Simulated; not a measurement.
# Charge state 0 of V_Ca in CaI2 (P-3m1), part 2 of 3

Wanted: the geometry of V_Ca at charge 0 in CaI2 (P-3m1), and the states that it brings. We take a cell of 54 host atoms with 1 Ca taken out.

Plane-wave PAW DFT, PBEsol and PBEsol with spin-orbit coupling; relaxation and single points of a defect supercell.

So far. Step 2 (Geometry, PBEsol): After 100 cycles the residual stands at 0.24, against 0.22 at cycle 51 and a least value of 0.033. The cap of 100 cycles in the input ended the loop.

**3. Relaxing the atoms**

Level of this step: plane-wave PAW DFT, PBEsol; relaxation of all atoms of a supercell; PAW set soft_1.

Each atom starts 0.05 Å or so off its site in a random direction: a symmetric start keeps its symmetry, and would miss off-centre moves and Jahn–Teller distortions. Forces are taken at the zone centre alone. The moment is locked at 2 μB to get this spin state; other moments, where tried, are runs of their own.

Run again with a Fermi–Dirac width of 0.01 eV in place of fixed occupations.

Contents of q0_M2.relax_smeared/input.yaml:

```yaml
crystal:
  lattice:
    - [4.42650972, 3.0e-08, 0.0]
    - [-2.21325488, 3.83346985, 0.0]
    - [0.0, 0.0, 7.14429217]
  atoms:
    - { symbol: Ca, position: [0.0, 0.0, 0.0] }
    - { symbol: I, position: [0.333333, 0.666667, 0.24712] }
    - { symbol: I, position: [0.666667, 0.333333, 0.75288] }
  supercell: [3, 3, 2]
  defects: [{ vacancy: 51 }]
basis:
  ecutwfc: 420
  xc_grid: 2
hamiltonian:
  xc: pbesol
  pseudopotentials: { kind: paw, paw: { folder: soft_1 }, xc_functional: pbe }
kpoints:
  mp_grid: { grid: [1, 1, 1] }
magnetization:
  spin_polarized: true
  initial_magnetization: 2
  spin_locking: { lock_magnetization: hard }
scf:
  occupations: { method: fermi_dirac, width: 0.01 }
  max_iter: 100
output:
  forces: true
  charged_corrections:
    epsilon: [3.92, 3.92, 3.49]
    static_epsilon: [6.75, 6.75, 4.08]
    defect_position: [0.666667, 0.666667, 0.5]
relax:
  f_tol: 0.02
  max_steps: 60
  random_displacement: { amplitude: 0.05, seed: 358 }
checkpoint:
  write: "../q0_M2.relax_smeared.run"
  compress: false
  write_wavefunctions: true
  write_every: 100000
```

The run is started by

```console
$ dft run input.yaml --threads 6 --pin off --max-ram 65945MiB --backend cuda --events-out ev --progress --plain --runs-dir out
```

Numbers of over 12 decimals in the logs are rounded to 6 here.

Output:

```text
[...]
GPU FFT provider: cuFFT
GPU libraries: cuBLAS 13.8.2, cuFFT 12.4.0, cuSOLVER 12.3.4
Crystal: 53 atoms, lattice volume = 2182.153 Å³
Basis set: ecut = 420 eV, 42707 PW (Γ), exchange–correlation on 180×180×192 points (8 copies of the dense FFT grid, shifted against one another)
Bands: 471, of which v1, the nominal top of the filled ones, is band 391 counted from 1 (390 counted from 0)
Symmetry: 1 space group operations
k-points: 1
[...]
Starting moments: Σ|m| = 2 μB on 53 of 53 sites
[...]
GPU buffer pool allocated for 777600 grid points (all kernels)
[...]
SCF iter   1: F=—  HF=-298229.808747 eV  |F-HF|=—  |Δ(HF+E_count)|=         —  Δρ=4.79e-2 (↑4.79e-2 ↓4.54e-2)  dr2=8.27e2  dr2_m=1.16e-1  M=2.000 μB ∫|m|=2.059 μB  β_m=0.30  ethr=3.10e-3  ⟨swp⟩=13.0  Hψ=5554  notcnv=0
[...]
spin=Collinear: Kerker preconditioning applied to the charge; magnetization (m = ρ↑ − ρ↓) channel mixes plain (no charge-response kernel on spin).
SCF iter   2: F=—  HF=-298165.004600 eV  |F-HF|=—  |Δ(HF+E_count)|=    6.48e1  Δρ=1.69e-2 (↑1.58e-2 ↓1.69e-2)  dr2=1.23e2  dr2_m=1.41e-1  M=2.000 μB ∫|m|=2.125 μB  β_m=0.36  ethr=3.10e-3  ⟨swp⟩=4.5  Hψ=2726  notcnv=0  defer=130
[...]
SCF iter  26: F=-298139.292029 eV  HF=-298139.292029 eV  |F-HF|=1.83e-7  |Δ(HF+E_count)|=   1.36e-7  Δρ=1.87e-6 (↑7.07e-7 ↓1.87e-6)  dr2=3.47e-7  dr2_m=1.57e-8  M=2.000 μB ∫|m|=2.065 μB  ethr=4.02e-10  ⟨swp⟩=2.5  Hψ=1789  notcnv=0
SCF 1 converged in 26 iterations: F = -298139.292029 eV  dr2 = 3.47e-7
[...]
relax step   1: F+E_penalty+E_count = -298139.29202923 eV  Δ(F+E_penalty+E_count) = +0.000e0 eV  max|allowed force component| = 4.066e-1 eV/Å  Δτ_max = 0.0000 Å  (26 SCF iters, dr2 threshold 1.00e-5 eV, accepted)
[... the SCF cycles and remarks between the steps are left out from here to the last step ...]
relax step   2: F+E_penalty+E_count = -298139.47077451 eV  Δ(F+E_penalty+E_count) = -1.787e-1 eV  max|allowed force component| = 1.788e-1 eV/Å  Δτ_max = 0.0829 Å  (17 SCF iters, dr2 threshold 1.03e-5 eV, accepted)
relax step   3: F+E_penalty+E_count = -298139.51658479 eV  Δ(F+E_penalty+E_count) = -4.581e-2 eV  max|allowed force component| = 8.811e-2 eV/Å  Δτ_max = 0.2000 Å  (21 SCF iters, dr2 threshold 2.00e-6 eV, accepted)
relax step   4: F+E_penalty+E_count = -298139.54047329 eV  Δ(F+E_penalty+E_count) = -2.389e-2 eV  max|allowed force component| = 7.560e-2 eV/Å  Δτ_max = 0.1377 Å  (20 SCF iters, dr2 threshold 1.50e-6 eV, accepted)
relax step   5: F+E_penalty+E_count = -298139.57715003 eV  Δ(F+E_penalty+E_count) = -3.668e-2 eV  max|allowed force component| = 6.972e-2 eV/Å  Δτ_max = 0.1970 Å  (13 SCF iters, dr2 threshold 1.39e-6 eV, accepted)
relax step   6: F+E_penalty+E_count = -298139.62955413 eV  Δ(F+E_penalty+E_count) = -5.240e-2 eV  max|allowed force component| = 1.477e-1 eV/Å  Δτ_max = 0.1990 Å  (11 SCF iters, dr2 threshold 3.58e-6 eV, accepted)
relax step   7: F+E_penalty+E_count = -298139.66274699 eV  Δ(F+E_penalty+E_count) = -3.319e-2 eV  max|allowed force component| = 1.947e-1 eV/Å  Δτ_max = 0.1991 Å  (6 SCF iters, dr2 threshold 1.85e-5 eV, accepted)
relax step   8: F+E_penalty+E_count = -298139.69330350 eV  Δ(F+E_penalty+E_count) = -3.056e-2 eV  max|allowed force component| = 1.105e-1 eV/Å  Δτ_max = 0.2000 Å  (6 SCF iters, dr2 threshold 3.79e-5 eV, accepted)
relax step   9: F+E_penalty+E_count = -298139.67540966 eV  Δ(F+E_penalty+E_count) = +1.789e-2 eV  max|allowed force component| = 1.002e-1 eV/Å  Δτ_max = 0.1157 Å  (6 SCF iters, dr2 threshold 3.93e-6 eV, rejected (line search))
relax step  10: F+E_penalty+E_count = -298139.70993454 eV  Δ(F+E_penalty+E_count) = -1.663e-2 eV  max|allowed force component| = 2.873e-2 eV/Å  Δτ_max = 0.0578 Å  (9 SCF iters, accepted)
SCF iter   1: F=—  HF=-298139.710666 eV  |F-HF|=—  |Δ(HF+E_count)|=         —  Δρ=6.15e-4 (↑4.01e-4 ↓6.15e-4)  dr2=1.72e-2  dr2_m=1.23e-3  M=2.000 μB ∫|m|=2.201 μB  β_m=0.30  ethr=3.67e-5  ⟨swp⟩=8.5  Hψ=2850  notcnv=0  defer=134
[...]
SCF iter   7: F=-298139.711507 eV  HF=-298139.711507 eV  |F-HF|=3.65e-8  |Δ(HF+E_count)|=   1.85e-7  Δρ=5.52e-7 (↑4.27e-7 ↓5.52e-7)  dr2=4.51e-8  dr2_m=7.76e-10  M=2.000 μB ∫|m|=2.201 μB  ethr=1.28e-11  ⟨swp⟩=4.0  Hψ=2726  notcnv=0
SCF 11 converged in 7 iterations: F = -298139.711507 eV  dr2 = 4.51e-8
relax step  11: F+E_penalty+E_count = -298139.71150681 eV  Δ(F+E_penalty+E_count) = -1.572e-3 eV  max|allowed force component| = 8.786e-3 eV/Å  Δτ_max = 0.0476 Å  (7 SCF iters, accepted)
NSCF: frozen V_eff on 1 k-points
the band table was solved once a step of the walk had ended and its energy, with any forces and stress, was formed, with the checks that follow a solve (5168 applications of the Hamiltonian). They found nothing against the state; [...]
SCF converged after 7 iterations
Stability checked in part: among states of this total moment the steps that led to this state did not find it unstable. No probe was made; neither looks for a lower state of another moment (fixed_total_moment; see scf.lower_state_search)
Magnetization: 2.0000 μB (392.0000 up, 390.0000 down)
Absolute magnetization: 2.1364 μB (∫|ρ↑−ρ↓|, with the PAW one-centre terms)
[...]
Per-site moments (μB) at R_I (Å): [(1.518972038830429e-5, 1.278106), (0.00106065, 1.277632), (0.00515271, 1.264187), [... 50 left out ...]
Free energy (F): -298139.711507 eV
[...]
Internal energy: -298139.711507 eV  (E = F + TS)
E sigma→0 (E₀):  -298139.711507 eV
Entropy (-TS):   -0.000000 eV (-0.000 meV/atom)
Fermi energy:    4.240196 (↑ 5.809262, ↓ 4.239599) eV
[...]
--- Forces (eV/Å), atoms counted from 1 ---
  atom   1  Ca    -0.00107783     0.00115241     0.00728534
  atom   2  I      0.00094587    -0.00103092    -0.00203247
  [... 24 atoms left out ...]
  atom  27  I      0.00279162     0.00274683     0.00096257
  atom  28  Ca    -0.00703518    -0.00170163    -0.00367944
  atom  29  I     -0.00002206     0.00153783     0.00370185
  [... 3 atoms left out ...]
  atom  33  I     -0.00408665     0.00080516    -0.00207922
  atom  34  Ca     0.00010872    -0.00343258    -0.00349961
  [... 5 atoms left out ...]
  atom  40  Ca     0.00095699     0.00003279    -0.00452702
  [... 5 atoms left out ...]
  atom  46  Ca    -0.00148947    -0.00443083    -0.00427808
  atom  47  I     -0.00144798     0.00306246     0.00114857
  [... 3 atoms left out ...]
  atom  51  I      0.00441300    -0.00269968    -0.00432195
  atom  52  I     -0.00351906    -0.00557874     0.00043229
  [... 1 atom left out ...]
  max |Σ_I F_I| component: 4.44e-5 eV/Å
--- Band table (eV) ---
[...]
--- Relaxed structure (11 steps of the walk, 10 accepted, 0 SCFs on fresh bases) ---
  F+E_penalty+E_count = -298139.71150681 eV   max|allowed force component| = 8.786e-3 eV/Å
  atoms:
    - { symbol: Ca, position: [-1.4224532514452555e-5, 0.000138, -0.000153] }
    - { symbol: I, position: [0.112364, 0.222220, 0.123300] }
    [... 24 atoms left out ...]
    - { symbol: I, position: [0.560584, 0.470995, 0.408688] }
    - { symbol: Ca, position: [0.322080, 0.322504, 0.500184] }
    - { symbol: I, position: [0.472908, 0.562160, 0.589331] }
    [... 3 atoms left out ...]
    - { symbol: I, position: [0.545995, 0.788958, 0.354001] }
    - { symbol: Ca, position: [0.338160, 0.669115, 0.480522] }
    [... 5 atoms left out ...]
    - { symbol: Ca, position: [0.665212, -0.003705, 0.481028] }
    [... 5 atoms left out ...]
    - { symbol: Ca, position: [0.668301, 0.338622, 0.519884] }
    - { symbol: I, position: [0.787539, 0.545616, 0.647059] }
    [... 3 atoms left out ...]
    - { symbol: I, position: [0.859906, 0.772668, 0.411638] }
    - { symbol: I, position: [0.773258, 0.864406, 0.592391] }
    [... 1 atom left out ...]
```

The job ended after 21 s (1 × NVIDIA H100 80GB HBM3 with 6 threads of AMD EPYC 7R13 (Zen 3), shared host; peak memory 2.3 GiB).

Step by step:

| step | energy less that of the first step (eV) | largest force component (eV/Å) |
| --- | --- | --- |
| 1 | 0.0000 | 0.4066 |
| 2 | -0.1787 | 0.1788 |
| 3 | -0.2246 | 0.0881 |
| 4 | -0.2484 | 0.0756 |
| 5 | -0.2851 | 0.0697 |
| 6 | -0.3375 | 0.1477 |
| 7 | -0.3707 | 0.1947 |
| 8 | -0.4013 | 0.1105 |
| 9 | -0.3834 | 0.1002 |
| 10 | -0.4179 | 0.0287 |
| 11 | -0.4195 | 0.0088 |

Relaxation step 9 was tried and not accepted.

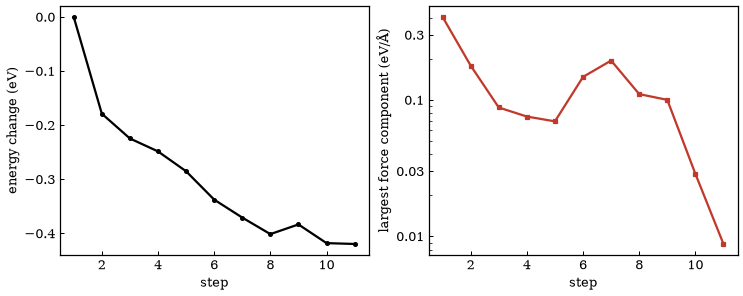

Energy and largest force along the relaxation.

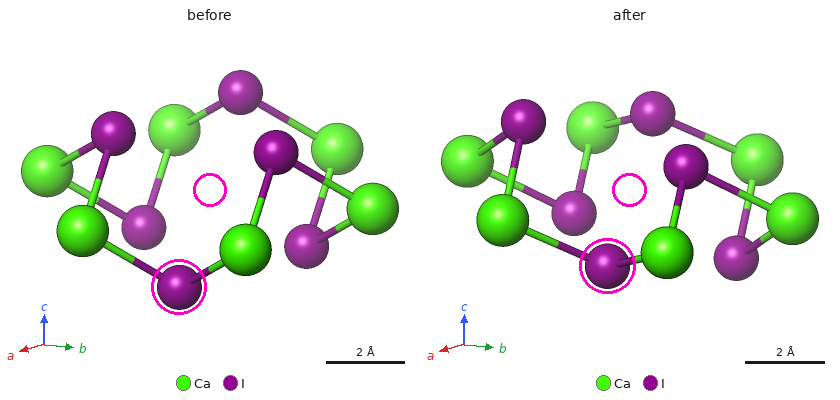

Before and after: the atoms that start within 5 Å of the centre. I51, which moves most, is ringed if it is among them. A ring with no atom in it marks the empty centre.

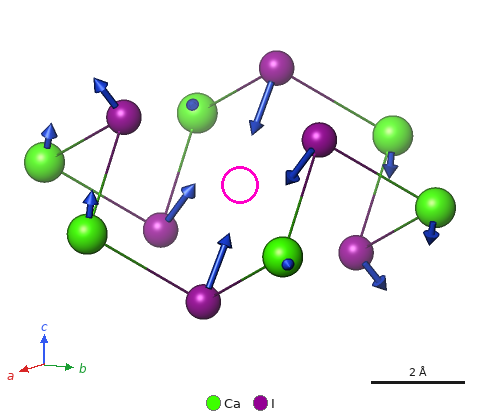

Displacements in the relaxation from the typed sites near the centre, exaggerated, the mean shift taken out; the longest in the cell stands for 0.62 Å. A ring marks the centre wherever it is empty.

The atoms that moved most (Å, from the sites as typed, ahead of the random displacement, the mean shift of all atoms taken out):

| atom | dx | dy | dz | length |
| --- | --- | --- | --- | --- |
| I51 | -0.350 | -0.067 | 0.503 | 0.616 |
| I29 | 0.335 | 0.068 | -0.489 | 0.597 |
| I27 | -0.109 | 0.297 | 0.460 | 0.559 |
| I52 | 0.103 | -0.290 | -0.446 | 0.542 |
| I47 | 0.196 | -0.123 | 0.335 | 0.408 |
| I33 | -0.200 | 0.120 | -0.321 | 0.397 |
| Ca16 | -0.061 | -0.020 | 0.288 | 0.295 |
| Ca46 | -0.013 | 0.052 | 0.284 | 0.289 |

The largest force component ends at 0.0088 eV/Å, within the tolerance of 0.02 eV/Å. The energy fell by 0.42 eV, counted from the randomly displaced start.

The atoms nearest to the centre after the run:

| atom | distance (Å) |
| --- | --- |
| I51 | 2.559 |
| I29 | 2.570 |
| I27 | 2.603 |
| I52 | 2.631 |
| I47 | 3.487 |
| I33 | 3.487 |
| Ca16 | 4.374 |
| Ca46 | 4.376 |
| Ca34 | 4.388 |
| Ca40 | 4.395 |

Among the atoms that came to bonding distance: I52–I51 3.30 Å (from 4.36); I27–I29 3.30 Å (from 4.36).

[end of part 2 of 3]

[Logs are printed without paths, hosts, clocks, repeated set-up lines and the standing remarks that a program may print on its own settings, such as how far it seeks lower states.]

[Hosts, paths, dates, database ids (printed as entryN), source tags and the programs' standing remarks are cut or masked in the printed files.]

[A defect's name tells the site on which it was built; relaxed atoms can leave that site.]

[For some hosts the program warned that the k-mesh of the response run may be too coarse for force constants and the static dielectric constant; such warnings are not shown here.]
